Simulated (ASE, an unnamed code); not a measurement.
## Al2Pt(331) slab (72 atoms): a reference run and its variants

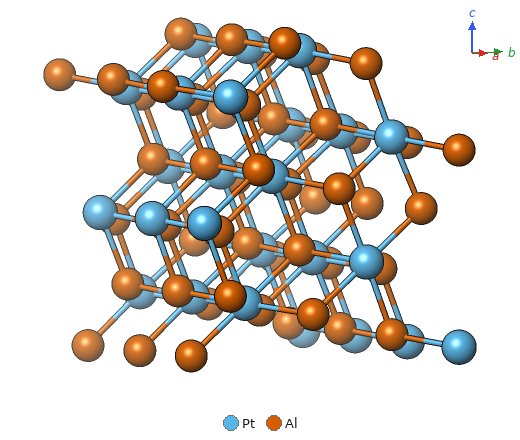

The cell (platinum blue, aluminium orange). Some periodic images of atoms are drawn too.

The cell holds 72 atoms: 24 Pt and 48 Al. Its edges and angles: a = 12.537 Å, b = 9.345 Å, c = 22.169 Å, α = 90.0°, β = 90.0°, γ = 77.1°. It derives from Al2Pt (fluorite-type). Fluorite-type Al2Pt (a = 5.91 Å), (331) slab of 8 repeat layers, 3 x 1 surface cells, 12 Å of vacuum; atoms within 3.25 Å of the bottom held; not relaxed, displaced by a Gaussian of 0.02 Å. Vacuum lies along c.

Geometry: as built.

Reference run: Kohn-Sham DFT, PBE, PAW (set soft_2), plane waves (unnamed code), cutoff 420 eV, k-mesh 2×2×1, methfessel-paxton smearing of 0.15 eV.

- r.m.s. force component: 0.2323 eV/Å
- spacing of highest filled and lowest empty level: 0.0101 eV
- SCF cycles: 9
- time: 4 min on 4 threads of AMD EPYC 7R43, shared host

The database entry behind the starting cell differs from later determinations by our own check (0.1 to 0.3 % short, probably kX units), so it need not match the best structure at ambient conditions.

**Question.** The same geometry is run again with each of these changes. How far do the results move, and how long does each run take?
- accuracy high
- Γ point alone
- cutoff 250 eV

Each row is set against the plane-wave reference (Kohn-Sham DFT, PBE, PAW (set soft_2), plane waves; r.m.s. force component 0.232 eV/Å). Energies are set beside the reference only for runs with its functional, potentials and electron count. Times are for 4 threads of AMD EPYC 7R43, shared host. The reference's time includes ELF and grids, which some other runs skip.

```tsv
run	Δ force, r.m.s. (meV/Å)	share of r.m.s. force (%)	Δ energy (meV/atom)	cycles	time	host memory (GiB)
reference	-	-	-	9	4 min	5.6
accuracy high	0.015	0.0063	0	8	3.9 min	5.8
Γ point alone	113	48.5	33.8	10	52 s	2.8
cutoff 250 eV	37.5	16.2	599	10	1.7 min	6.8
```

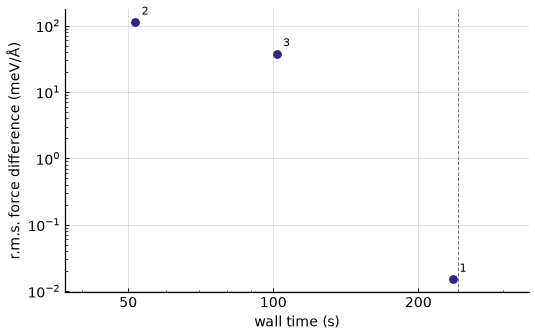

Force difference from the reference against wall time; the dashed line marks the reference's time. Points: 1 accuracy high; 2 Γ point alone; 3 cutoff 250 eV.

Among numerical settings the force difference runs from 0.015 meV/Å (accuracy high) to 113 meV/Å (Γ point alone). 

[Logs are printed without paths, hosts, clocks, repeated set-up lines and the standing remarks that a program may print on its own settings, such as how far it seeks lower states.]

[Hosts, paths, dates, database ids (printed as entryN), source tags and the programs' standing remarks are cut or masked in the printed files.]
